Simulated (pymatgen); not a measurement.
# X-ray and neutron powder patterns of In₂CoS₄

In₂CoS₄ (space group Fd3̄m, No. 227), with a = 10.610 Å (computed by DFT). The two patterns below are simulations from the same structure, for Co Kα₁ radiation (1.7890 Å) and neutrons of 2.0775 Å (without magnetic scattering). The axis d doesn’t depend on the wavelength, so lines of the same planes stand at the same place.

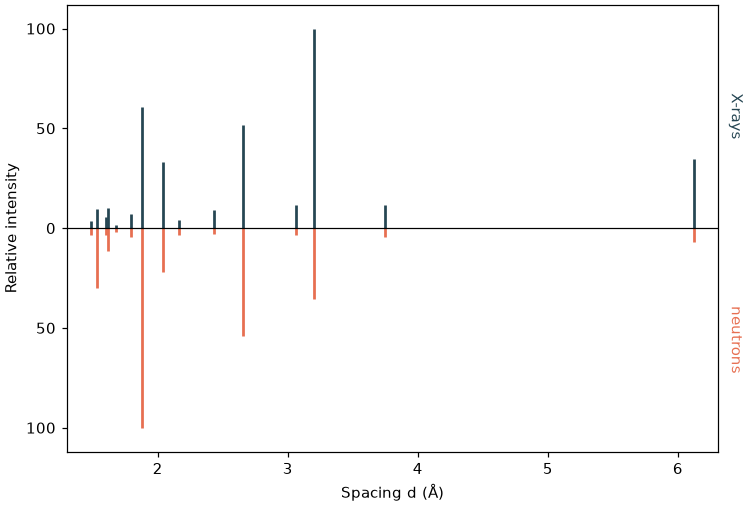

In the range that both cover, (311) (d = 3.199 Å) is the strongest line with X-rays and (440) (d = 1.876 Å) with neutrons. (440) goes from 61 % with X-rays to 100 % with neutrons. (311) goes from 100 % with X-rays to 36 % with neutrons. X-rays scatter from electrons, so In with 49 of them outweighs S with 16, and the atoms' scattering falls off towards small d. Neutrons scatter from nuclei, without such a fall-off, and with scattering lengths that have nothing to do with the number of electrons: 4.1 fm for In, 2.5 fm for Co and 2.8 fm for S. The X-ray pattern was computed with B factors of 1.1 to 1.8 Å², the neutron pattern with the atoms at rest. Both patterns are scaled to their strongest line in the range shown; lines under about 2 % are missing. The run says nothing on whether this crystal structure is the stable one.

Run times and hardware (pymatgen, In2CoS4), all on 1 thread of Arm Neoverse V1, shared host:

| run | wall time |
| --- | --- |
| X-ray powder pattern | 1.5 s |
| neutron powder pattern | 1.6 s |
